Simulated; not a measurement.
This input was run:

```
crystal:
  lattice:
    - [6.8964601, 0.0, 0.0]
    - [0.0, 3.795124349, 0.0]
    - [0.0, 0.0, 5.2480916068]
  atoms:
    - { symbol: Hf, position: [0.1757244303, 0.25, 0.6264357066] }
    - { symbol: Hf, position: [0.3242755697, 0.75, 0.1264357066] }
    - { symbol: Hf, position: [0.6757244303, 0.25, 0.8735642934] }
    - { symbol: Hf, position: [0.8242755697, 0.75, 0.3735642934] }
    - { symbol: Si, position: [0.0431182148, 0.25, 0.1401298124] }
    - { symbol: Si, position: [0.4568817852, 0.75, 0.6401298124] }
    - { symbol: Si, position: [0.5431182148, 0.25, 0.3598701876] }
    - { symbol: Si, position: [0.9568817852, 0.75, 0.8598701876] }
basis:
  ecutwfc: 420
kpoints:
  mp_grid: { grid: [6, 10, 8] }
  band_path:
    path:
      - [[0.0, 0.0, 0.0], [0.5, 0.0, 0.0], [0.5, 0.5, 0.0], [0.0, 0.5, 0.0], [0.0, 0.0, 0.0], [0.0, 0.0, 0.5], [0.5, 0.0, 0.5], [0.5, 0.5, 0.5], [0.0, 0.5, 0.5], [0.0, 0.0, 0.5]]
      - [[0.5, 0.0, 0.0], [0.5, 0.0, 0.5]]
      - [[0.0, 0.5, 0.0], [0.0, 0.5, 0.5]]
      - [[0.5, 0.5, 0.0], [0.5, 0.5, 0.5]]
    npoints: 14
hamiltonian:
  xc: pbe
scf:
  occupations: { method: gaussian, width: 0.1 }
  n_extra_bands: 20
output:
  forces: true
  stress: true
  eigenvalues: true
  populations: true
  dos: { projected: true, de: 0.02, nscf_kmesh: { grid: [8, 12, 10] } }
  bader: true
  write_density: true
  write_potential: true
  elf: true
  volumetric_format: npy
```

Launched with:
```bash
dft run input.yaml --threads 1 --pin off --max-ram 2560MiB --backend cpu --events-out ev --progress --plain --runs-dir out
```

Predict the main features of the band structure and density of states. The path is Γ–X–S–Y–Γ–Z–U–R–T–Z|X–U|Y–T|S–R.

A metal: 4 bands cross the Fermi level along this path. At Z the nearest levels lie 0.24 eV below and 0.86 eV above the Fermi level. The density of states at the Fermi level isn't well fixed here: it changes fast, and within 0.3 eV it runs from 1.1 to 2.8 per eV and cell. By projected weight, the states within 0.3 eV of the Fermi level are Hf (80 %) and Si (20 %).

Spin-orbit coupling is left out, which matters for Hf.

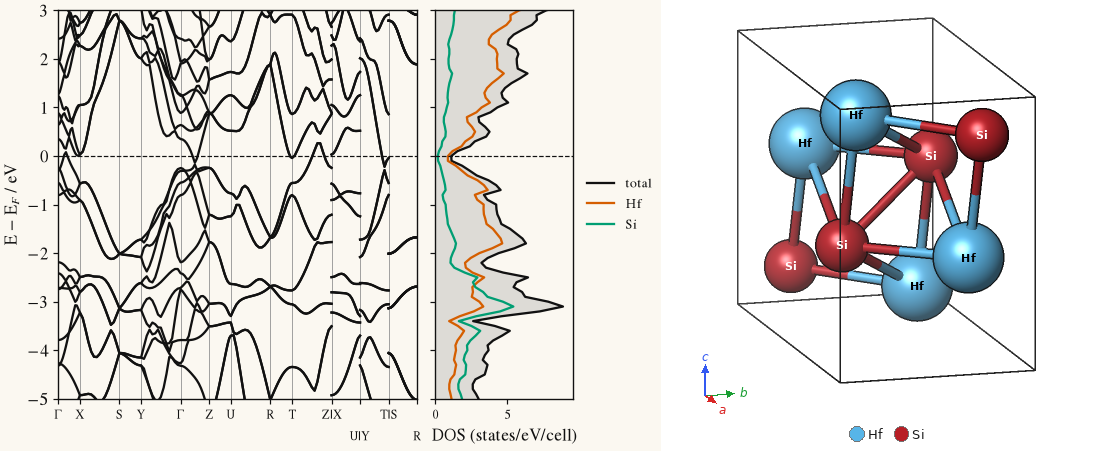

Band structure and density of states, beside the structure. Energies are counted from the Fermi level. The partial curves are projected on Löwdin-orthogonalised atomic shells.

A run of the PBE single point behind this (8 atoms in its input) took 5.3 min of wall time on one thread of Arm Neoverse V1, with a peak memory of 1.6 GiB. The host was shared with other jobs. The program was a development build.
